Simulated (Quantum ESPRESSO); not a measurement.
# Tuning a hybrid functional on BN

Aim: the gap of BN for a series of mixing parameters, and the slope.

Program: Quantum ESPRESSO 7.5. Level of theory: DFT PBE, scalar-relativistic, plane waves, PseudoDojo norm-conserving pseudopotentials, table sr-pbe-0.4.1-standard, in the first sound run; inputs show where later runs differ. Results are calculated unless marked as measured.

## Step 1: The structure

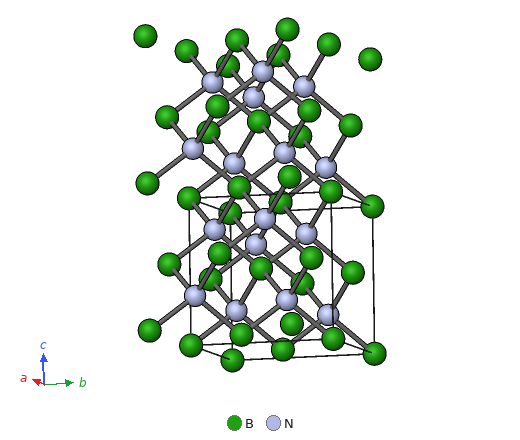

The starting structure, seen slightly off an axis (boron green, nitrogen light blue). 2×1×2 cells are drawn. This picture shows the conventional cell, with its axes. Bonds to atoms that aren't drawn are left out. Some periodic images of atoms are drawn too.

## Step 2: Ground state

The semilocal ground state, on a finer mesh, as the point of departure.

Input file scf.in:

```
&control
   calculation = 'scf'
   prefix = 'x'
   outdir = './tmp'
   pseudo_dir = './pseudo'
   tprnfor = .true.
   tstress = .true.
/
&system
   ibrav = 0
   nat = 2
   ntyp = 2
   ecutwfc = 84.0
   occupations = 'fixed'
   nbnd = 6
/
&electrons
   conv_thr = 1.0d-12
   mixing_beta = 0.7
   electron_maxstep = 100
/
ATOMIC_SPECIES
 B      10.8100  B.upf
 N      14.0070  N.upf
CELL_PARAMETERS angstrom
     0.000000000    1.813001000    1.813001000
     1.813001000    0.000000000    1.813001000
     1.813001000    1.813001000    0.000000000
ATOMIC_POSITIONS crystal
 B      0.000000000   0.000000000   0.000000000
 N      0.250000000   0.250000000   0.250000000
K_POINTS automatic
 12 12 12 0 0 0
```

On the command line:

```sh
$ OMP_NUM_THREADS=1 mpirun -n 4 pw.x -nk 4 -in scf.in > scf.out
```

Output:

```text
[banners, grids, parts of the stress and lines that vanish by symmetry left out]
Program PWSCF v.7.5
     Message from routine setup:
     using ibrav=0 with symmetry is DISCOURAGED, use correct ibrav instead

     G-vector sticks info
     --------------------
     sticks:   dense  smooth     PW     G-vecs:    dense   smooth      PW
     Sum         547     547    163                 8363     8363    1459

     Using Slab Decomposition

     bravais-lattice index     =            0
     lattice parameter (alat)  =       4.8452  a.u.
     unit-cell volume          =      80.4305 (a.u.)^3
     number of atoms/cell      =            2
     number of atomic types    =            2
     number of electrons       =         8.00
     number of Kohn-Sham states=            6
     kinetic-energy cutoff     =      84.0000  Ry
     charge density cutoff     =     336.0000  Ry
     scf convergence threshold =      1.0E-12
     mixing beta               =       0.7000
     number of iterations used =            8  plain     mixing
     Exchange-correlation= PBE
                           (   1   4   3   4   0   0   0)

     celldm(1)=   4.845202  celldm(2)=   0.000000  celldm(3)=   0.000000
     celldm(4)=   0.000000  celldm(5)=   0.000000  celldm(6)=   0.000000

     crystal axes: (cart. coord. in units of alat)
               a(1) = (   0.000000   0.707107   0.707107 )
               a(2) = (   0.707107   0.000000   0.707107 )
               a(3) = (   0.707107   0.707107   0.000000 )

     reciprocal axes: (cart. coord. in units 2 pi/alat)
               b(1) = ( -0.707107  0.707107  0.707107 )
               b(2) = (  0.707107 -0.707107  0.707107 )
               b(3) = (  0.707107  0.707107 -0.707107 )

     PseudoPot. # 1 for B  read from file:
     ./pseudo/B.upf
     Pseudo is Norm-conserving + core correction, Zval =  3.0
     Using radial grid of 1534 points,  4 beta functions with:
                l(1) =   0
                l(2) =   0
                l(3) =   1
                l(4) =   1

     PseudoPot. # 2 for N  read from file:
     ./pseudo/N.upf
     Pseudo is Norm-conserving + core correction, Zval =  5.0
     Using radial grid of 1058 points,  4 beta functions with:
                l(1) =   0
                l(2) =   0
                l(3) =   1
                l(4) =   1

     atomic species   valence    mass     pseudopotential
     B                 3.00    10.81000     B ( 1.00)
     N                 5.00    14.00700     N ( 1.00)

     24 Sym. Ops. (no inversion) found

   Cartesian axes

     site n.     atom                  positions (alat units)
         1        B      tau(   1) = (   0.0000000   0.0000000   0.0000000  )
         2        N      tau(   2) = (   0.3535534   0.3535534   0.3535534  )

     number of k points=    72
                       cart. coord. in units 2pi/alat
        k(    1) = (   0.0000000   0.0000000   0.0000000), wk =   0.0011574
        k(    2) = (   0.0589256   0.0589256  -0.0589256), wk =   0.0092593
        k(    3) = (   0.1178511   0.1178511  -0.1178511), wk =   0.0092593
        [... further k-points left out ...]

     Dense  grid:     8363 G-vectors     FFT dimensions: (  30,  30,  30)

     Initial potential from superposition of free atoms

     starting charge       7.9997, renormalised to       8.0000
     Starting wfcs are    8 randomized atomic wfcs

     per-process dynamical memory:    10.8 Mb

     Self-consistent Calculation

     iteration #  1     ecut=    84.00 Ry     beta= 0.70
     Davidson diagonalization with overlap
     ethr =  1.00E-02,  avg # of iterations =  3.3

     total energy              =     -26.74400951 Ry
     estimated scf accuracy    <       0.21077780 Ry

     iteration #  2     ecut=    84.00 Ry     beta= 0.70
     Davidson diagonalization with overlap
     ethr =  2.63E-03,  avg # of iterations =  2.0

     total energy              =     -26.79538910 Ry
     estimated scf accuracy    <       0.06266848 Ry

     iteration #  3     ecut=    84.00 Ry     beta= 0.70
     Davidson diagonalization with overlap
     ethr =  7.83E-04,  avg # of iterations =  1.2

     total energy              =     -26.80448272 Ry
     estimated scf accuracy    <       0.00140407 Ry

     iteration #  4     ecut=    84.00 Ry     beta= 0.70
     Davidson diagonalization with overlap
     ethr =  1.76E-05,  avg # of iterations =  6.0

     total energy              =     -26.80527539 Ry
     estimated scf accuracy    <       0.00135723 Ry

     iteration #  5     ecut=    84.00 Ry     beta= 0.70
     Davidson diagonalization with overlap
     ethr =  1.70E-05,  avg # of iterations =  2.0

     total energy              =     -26.80560618 Ry
     estimated scf accuracy    <       0.00001520 Ry

     iteration #  6     ecut=    84.00 Ry     beta= 0.70
     Davidson diagonalization with overlap
     ethr =  1.90E-07,  avg # of iterations =  4.7

     total energy              =     -26.80561188 Ry
     estimated scf accuracy    <       0.00000370 Ry

     iteration #  7     ecut=    84.00 Ry     beta= 0.70
     Davidson diagonalization with overlap
     ethr =  4.63E-08,  avg # of iterations =  2.5

     total energy              =     -26.80561292 Ry
     estimated scf accuracy    <       0.00000012 Ry

     iteration #  8     ecut=    84.00 Ry     beta= 0.70
     Davidson diagonalization with overlap
     ethr =  1.48E-09,  avg # of iterations =  2.4

     total energy              =     -26.80561291 Ry
     estimated scf accuracy    <       0.00000005 Ry

     iteration #  9     ecut=    84.00 Ry     beta= 0.70
     Davidson diagonalization with overlap
     ethr =  6.53E-10,  avg # of iterations =  2.0

     total energy              =     -26.80561293 Ry
     estimated scf accuracy    <          3.7E-10 Ry

     iteration # 10     ecut=    84.00 Ry     beta= 0.70
     Davidson diagonalization with overlap
     ethr =  4.59E-12,  avg # of iterations =  3.9

     total energy              =     -26.80561293 Ry
     estimated scf accuracy    <          2.7E-10 Ry

     iteration # 11     ecut=    84.00 Ry     beta= 0.70
     Davidson diagonalization with overlap
     ethr =  3.35E-12,  avg # of iterations =  1.0

     total energy              =     -26.80561293 Ry
     estimated scf accuracy    <          7.1E-11 Ry

     iteration # 12     ecut=    84.00 Ry     beta= 0.70
     Davidson diagonalization with overlap
     ethr =  8.89E-13,  avg # of iterations =  2.1

     total energy              =     -26.80561293 Ry
     estimated scf accuracy    <          6.7E-12 Ry

     iteration # 13     ecut=    84.00 Ry     beta= 0.70
     Davidson diagonalization with overlap
     ethr =  1.00E-13,  avg # of iterations =  1.2

     End of self-consistent calculation

          k = 0.0000 0.0000 0.0000 (  1037 PWs)   bands (ev):

    -9.0968  11.0110  11.0110  11.0110  19.8434  19.8434

          k = 0.0589 0.0589-0.0589 (  1028 PWs)   bands (ev):

    -8.9291  10.1076  10.8321  10.8321  20.0367  20.1135

     [... levels at further k-points left out ...]

     highest occupied, lowest unoccupied level (ev):    11.0110   15.5334

!    total energy              =     -26.80561293 Ry
     estimated scf accuracy    <          7.1E-13 Ry

     The total energy is the sum of the following terms:
     one-electron contribution =       4.58470450 Ry
     hartree contribution      =       3.60099899 Ry
     xc contribution           =      -8.73045362 Ry
     ewald contribution        =     -26.26086280 Ry

     convergence has been achieved in  13 iterations

     Forces acting on atoms (cartesian axes, Ry/au):

     atom    1 type  1   force =     0.00000000    0.00000000   -0.00000000
     atom    2 type  2   force =    -0.00000000    0.00000000   -0.00000000

     Total force =     0.000000     Total SCF correction =     0.000000

     Computing stress (Cartesian axis) and pressure

          total   stress  (Ry/bohr**3)                   (kbar)     P=       -7.98
  -0.00005422   0.00000000  -0.00000000           -7.98        0.00       -0.00
   0.00000000  -0.00005422   0.00000000            0.00       -7.98        0.00
  -0.00000000   0.00000000  -0.00005422           -0.00        0.00       -7.98

     Writing all to output data dir ./tmp/x.save/ :
     XML data file, charge density, pseudopotentials, collected wavefunctions

   JOB DONE.
```

Elapsed: 3.6 s, on 4 MPI ranks of Arm Neoverse V1, shared host; peak memory 0.08 GiB; 14 s of CPU time.

This step gave:

```yaml
free_energy: -364.7089 eV
energy_per_atom: -182.3545 eV
volume_per_atom: 5.959 Å³
pressure: -0.798 GPa
gap_on_the_ground_state_mesh: 4.522 eV
```

At this level the gap is 4.52 eV on the k-mesh of the self-consistent run, which can miss the band edges.

## Step 3: Hybrid run, α = 0.01

A share α of the semilocal exchange (in the screened form, of its short-range part) is replaced by exact exchange; cell, mesh and files are the same in all hybrid runs, which are listed by α.

This step: DFT PBE0-type hybrid, scalar-relativistic, plane waves, PseudoDojo norm-conserving pseudopotentials, table sr-pbe-0.4.1-standard (Quantum ESPRESSO 7.5).

Edit scf.in of step 2 so:

```diff
@@ -5,4 +5,4 @@
    pseudo_dir = './pseudo'
-   tprnfor = .true.
-   tstress = .true.
+   tprnfor = .false.
+   tstress = .false.
 /
@@ -13,7 +13,13 @@
    ecutwfc = 84.0
+   input_dft = 'pbe0'
    occupations = 'fixed'
    nbnd = 6
+   nqx1 = 6
+   nqx2 = 6
+   nqx3 = 6
+   ecutfock = 126
+   exx_fraction = 0.01
 /
 &electrons
-   conv_thr = 1.0d-12
+   conv_thr = 1.0d-08
    mixing_beta = 0.7
@@ -32,2 +38,2 @@
 K_POINTS automatic
- 12 12 12 0 0 0
+ 6 6 6 0 0 0
```

Output:

```text
[banners, grids, parts of the stress and lines that vanish by symmetry left out]
[banner, memory and clock lines left out]
Program PWSCF v.7.5

     IMPORTANT: XC functional enforced from input :
     Exchange-correlation= PBE0
                           (   6   4   8   4   0   0   0)
     EXX-fraction              =        0.25
     Any further DFT definition will be discarded
     Please, verify this is what you really want

     EXX fraction changed:   0.01
     Message from routine setup :
     BEWARE: nonlinear core correction is not consistent with hybrid XC
     Message from routine setup:
     using ibrav=0 with symmetry is DISCOURAGED, use correct ibrav instead

     EXX: q-point mesh:     6    6    6
     EXX: setup a grid of 216 q-points centered on each k-point
     (set verbosity='high' to see the list)

     G-vector sticks info

     bravais-lattice index     =            0
     lattice parameter (alat)  =       4.8452  a.u.
     unit-cell volume          =      80.4305 (a.u.)^3
     number of atoms/cell      =            2
     number of atomic types    =            2
     number of electrons       =         8.00
     number of Kohn-Sham states=            6
     kinetic-energy cutoff     =      84.0000  Ry
     charge density cutoff     =     336.0000  Ry
     cutoff for Fock operator  =     126.0000  Ry
     scf convergence threshold =      1.0E-08
     mixing beta               =       0.7000
     number of iterations used =            8  plain     mixing
     Exchange-correlation= PBE0
                           (   6   4   8   4   0   0   0)
     EXX-fraction              =        0.01

     celldm(1)=   4.845202  celldm(2)=   0.000000  celldm(3)=   0.000000
     celldm(4)=   0.000000  celldm(5)=   0.000000  celldm(6)=   0.000000

     crystal axes: (cart. coord. in units of alat)
               a(1) = (   0.000000   0.707107   0.707107 )
               a(2) = (   0.707107   0.000000   0.707107 )
               a(3) = (   0.707107   0.707107   0.000000 )

     reciprocal axes: (cart. coord. in units 2 pi/alat)
               b(1) = ( -0.707107  0.707107  0.707107 )
               b(2) = (  0.707107 -0.707107  0.707107 )
               b(3) = (  0.707107  0.707107 -0.707107 )

     PseudoPot. # 1 for B  read from file:
     ./pseudo/B.upf
     Pseudo is Norm-conserving + core correction, Zval =  3.0
     Using radial grid of 1534 points,  4 beta functions with:
                l(1) =   0
                l(2) =   0
                l(3) =   1
                l(4) =   1

     PseudoPot. # 2 for N  read from file:
     ./pseudo/N.upf
     Pseudo is Norm-conserving + core correction, Zval =  5.0
     Using radial grid of 1058 points,  4 beta functions with:
                l(1) =   0
                l(2) =   0
                l(3) =   1
                l(4) =   1

     atomic species   valence    mass     pseudopotential
     B                 3.00    10.81000     B ( 1.00)
     N                 5.00    14.00700     N ( 1.00)

     24 Sym. Ops. (no inversion) found

   Cartesian axes

     site n.     atom                  positions (alat units)
         1        B      tau(   1) = (   0.0000000   0.0000000   0.0000000  )
         2        N      tau(   2) = (   0.3535534   0.3535534   0.3535534  )

     number of k points=    16
                       cart. coord. in units 2pi/alat
        k(    1) = (   0.0000000   0.0000000   0.0000000), wk =   0.0092593
        k(    2) = (   0.1178511   0.1178511  -0.1178511), wk =   0.0740741
        k(    3) = (   0.2357023   0.2357023  -0.2357023), wk =   0.0740741
        [... further k-points left out ...]

     Dense  grid:     8363 G-vectors     FFT dimensions: (  30,  30,  30)

     EXX: ACE will be initialized later

     Initial potential from superposition of free atoms

     starting charge       7.9997, renormalised to       8.0000
     Starting wfcs are    8 randomized atomic wfcs

     per-process dynamical memory:     9.5 Mb

     Self-consistent Calculation

     iteration #  1     ecut=    84.00 Ry     beta= 0.70
     Davidson diagonalization with overlap
     ethr =  1.00E-02,  avg # of iterations =  3.1

     total energy              =     -26.74374630 Ry
     estimated scf accuracy    <       0.21080918 Ry

     iteration #  2     ecut=    84.00 Ry     beta= 0.70
     Davidson diagonalization with overlap
     ethr =  2.64E-03,  avg # of iterations =  2.1

     total energy              =     -26.79497226 Ry
     estimated scf accuracy    <       0.06313283 Ry

     iteration #  3     ecut=    84.00 Ry     beta= 0.70
     Davidson diagonalization with overlap
     ethr =  7.89E-04,  avg # of iterations =  1.2

     total energy              =     -26.80422010 Ry
     estimated scf accuracy    <       0.00135287 Ry

     iteration #  4     ecut=    84.00 Ry     beta= 0.70
     Davidson diagonalization with overlap
     ethr =  1.69E-05,  avg # of iterations =  4.9

     total energy              =     -26.80497206 Ry
     estimated scf accuracy    <       0.00137516 Ry

     iteration #  5     ecut=    84.00 Ry     beta= 0.70
     Davidson diagonalization with overlap
     ethr =  1.69E-05,  avg # of iterations =  2.0

     total energy              =     -26.80532358 Ry
     estimated scf accuracy    <       0.00002730 Ry

     iteration #  6     ecut=    84.00 Ry     beta= 0.70
     Davidson diagonalization with overlap
     ethr =  3.41E-07,  avg # of iterations =  3.1

     total energy              =     -26.80533092 Ry
     estimated scf accuracy    <       0.00000236 Ry

     iteration #  7     ecut=    84.00 Ry     beta= 0.70
     Davidson diagonalization with overlap
     ethr =  2.95E-08,  avg # of iterations =  2.1

     total energy              =     -26.80533150 Ry
     estimated scf accuracy    <       0.00000002 Ry

     iteration #  8     ecut=    84.00 Ry     beta= 0.70
     Davidson diagonalization with overlap
     ethr =  2.85E-10,  avg # of iterations =  4.5

     total energy              =     -26.80533153 Ry
     estimated scf accuracy    <       0.00000009 Ry

     iteration #  9     ecut=    84.00 Ry     beta= 0.70
     Davidson diagonalization with overlap
     ethr =  2.85E-10,  avg # of iterations =  2.0

     total energy              =     -26.80533153 Ry
     estimated scf accuracy    <       0.00000001 Ry

     iteration # 10     ecut=    84.00 Ry     beta= 0.70
     Davidson diagonalization with overlap
     ethr =  1.27E-10,  avg # of iterations =  2.4

     End of self-consistent calculation

          k = 0.0000 0.0000 0.0000 (  1037 PWs)   bands (ev):

    -9.0952  11.0137  11.0137  11.0137  19.8439  19.8439

          k = 0.1179 0.1179-0.1179 (  1025 PWs)   bands (ev):

    -8.4304   8.0282  10.3990  10.3990  20.3273  20.7434

     [... levels at further k-points left out ...]

     highest occupied, lowest unoccupied level (ev):    11.0137   15.5343

!    total energy              =     -26.80533153 Ry
     estimated scf accuracy    <          6.8E-12 Ry

     convergence has been achieved in  10 iterations

     Using ACE for calculation of exact exchange

     EXX grid:     1917 G-vectors     FFT dimensions: (  18,  18,  18)
     ACE projected onto     6 (nbndproj) and applied to     6 (nbnd) bands

     EXX: now go back to refine exchange calculation

     per-process dynamical memory:   142.4 Mb

     Self-consistent Calculation

     iteration #  1     ecut=    84.00 Ry     beta= 0.70
     Davidson diagonalization with overlap
     ethr =  1.27E-10,  avg # of iterations =  7.2

     total energy              =     -26.79324419 Ry
     estimated scf accuracy    <       0.00000088 Ry

     iteration #  2     ecut=    84.00 Ry     beta= 0.70
     Davidson diagonalization with overlap
     ethr =  1.10E-08,  avg # of iterations =  1.1

     total energy              =     -26.79324422 Ry
     estimated scf accuracy    <       0.00000005 Ry

     iteration #  3     ecut=    84.00 Ry     beta= 0.70
     Davidson diagonalization with overlap
     ethr =  5.95E-10,  avg # of iterations =  2.0

     End of self-consistent calculation

          k = 0.0000 0.0000 0.0000 (  1037 PWs)   bands (ev):

    -9.2222  10.9675  10.9675  10.9675  19.8963  19.8963

          k = 0.1179 0.1179-0.1179 (  1025 PWs)   bands (ev):

    -8.5552   7.9698  10.3506  10.3506  20.3780  20.7991

     [... levels at further k-points left out ...]

     highest occupied, lowest unoccupied level (ev):    10.9675   15.5683

!    total energy              =     -26.79324423 Ry
     estimated scf accuracy    <          2.2E-09 Ry

     convergence has been achieved in   3 iterations

     Using ACE for calculation of exact exchange
     ACE projected onto     6 (nbndproj) and applied to     6 (nbnd) bands

     total energy              =     -26.79324424 Ry
     Harris-Foulkes estimate   =     -26.79324424 Ry
     est. exchange err (dexx)  =       0.00000002 Ry
     - averaged Fock potential =       0.13534401 Ry
     + Fock energy (ACE)       =      -0.06767445 Ry

     EXX: now go back to refine exchange calculation

     per-process dynamical memory:   142.4 Mb

     Self-consistent Calculation

     iteration #  1     ecut=    84.00 Ry     beta= 0.70
     Davidson diagonalization with overlap
     ethr =  5.95E-10,  avg # of iterations =  1.2

     Threshold (ethr) on eigenvalues was too large:
     Diagonalizing with lowered threshold

     Davidson diagonalization with overlap
     ethr =  3.00E-11,  avg # of iterations =  1.9

     End of self-consistent calculation

          k = 0.0000 0.0000 0.0000 (  1037 PWs)   bands (ev):

    -9.2223  10.9672  10.9672  10.9672  19.8965  19.8965

          k = 0.1179 0.1179-0.1179 (  1025 PWs)   bands (ev):

    -8.5554   7.9695  10.3503  10.3503  20.3781  20.7992

     [... levels at further k-points left out ...]

     highest occupied, lowest unoccupied level (ev):    10.9672   15.5683

!    total energy              =     -26.79324424 Ry
     estimated scf accuracy    <          3.1E-09 Ry

     convergence has been achieved in   1 iterations

     Using ACE for calculation of exact exchange
     ACE projected onto     6 (nbndproj) and applied to     6 (nbnd) bands

!!   total energy              =     -26.79324424 Ry
     Harris-Foulkes estimate   =     -26.79324425 Ry
     est. exchange err (dexx)  =          2.7E-11 Ry
     - averaged Fock potential =       0.13534943 Ry
     + Fock energy (ACE)       =      -0.06767498 Ry

     EXX self-consistency reached

     XML data file, charge density, pseudopotentials, collected wavefunctions
```

Run time: 19 s. Hardware: 4 MPI ranks; peak memory 0.17 GiB.

Numbers from this step:

| Item | Value |
| --- | --- |
| free energy | -364.5407 eV |
| energy per atom | -182.2703 eV |
| gap on the mesh of this run | 4.601 eV |

At α = 0.01 the gap is 4.601 eV.

[end of part 1 of 2]

[Launcher and loader lines and one remark on files are left out of these logs.]

[Logs are printed without paths, hosts, clocks, repeated set-up lines and the standing remarks that a program may print on its own settings, such as how far it seeks lower states.]

[Hosts, paths, dates, database ids (printed as entryN), source tags and the programs' standing remarks are cut or masked in the printed files.]
